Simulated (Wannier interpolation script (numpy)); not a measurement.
# PdRh: spin Hall effect against filling

PdRh (space group R3̄m, No. 166); a = 2.758 Å and c = 13.486 Å. The sum runs over 54 × 54 × 54 k-points of a Wannier model, built from a PBE run with spin–orbit coupling in the unnamed code on 6 × 6 × 6 points, with Fermi occupations at 300 K. Here σ^z_xy means spin along z carried along x by a field along y, in units of (ħ/e) S/cm; papers that use ħ/2e print twice the number. Here x lies along a and z along c.

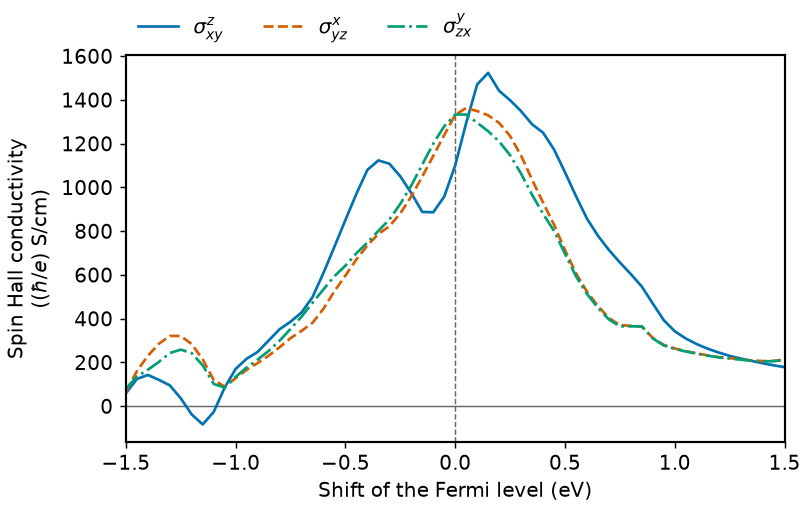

The component σ^z_xy of the neutral crystal, at zero shift, is 1100 (ħ/e) S/cm. A shift by up to 0.1 eV either way takes it anywhere between 887 and 1470 (ħ/e) S/cm. σ^z_xy changes sign at about −1.25 and −1.10 eV. σ^z_xy lies farthest from zero at +0.15 eV, with 1520 (ħ/e) S/cm. Other potentials or Wannier functions can move such values by a tenth or more. Small kinks in the curve can come from the finite mesh. The other components shown are σ^x_yz = 1330 and σ^y_zx = 1330 (ħ/e) S/cm at the Fermi level, so the response depends on how spin and current lie to the crystal axes. The bands are held fixed while the Fermi level moves. This is the intrinsic part alone; skew scattering and side jump are left out. Whether PdRh takes this structure at room conditions isn't tested here.

Values given without a source come from calculations.

Measured cost: 68 s on 4 threads of Intel Xeon Platinum 8488C (Sapphire Rapids), shared host (Wannier interpolation script, sums over meshes up to 54×54×54, PBE, spin-orbit, PdRh, 2 atoms, k-mesh 6×6×6, cutoff 420 eV). The earlier runs whose files it reads are not counted.
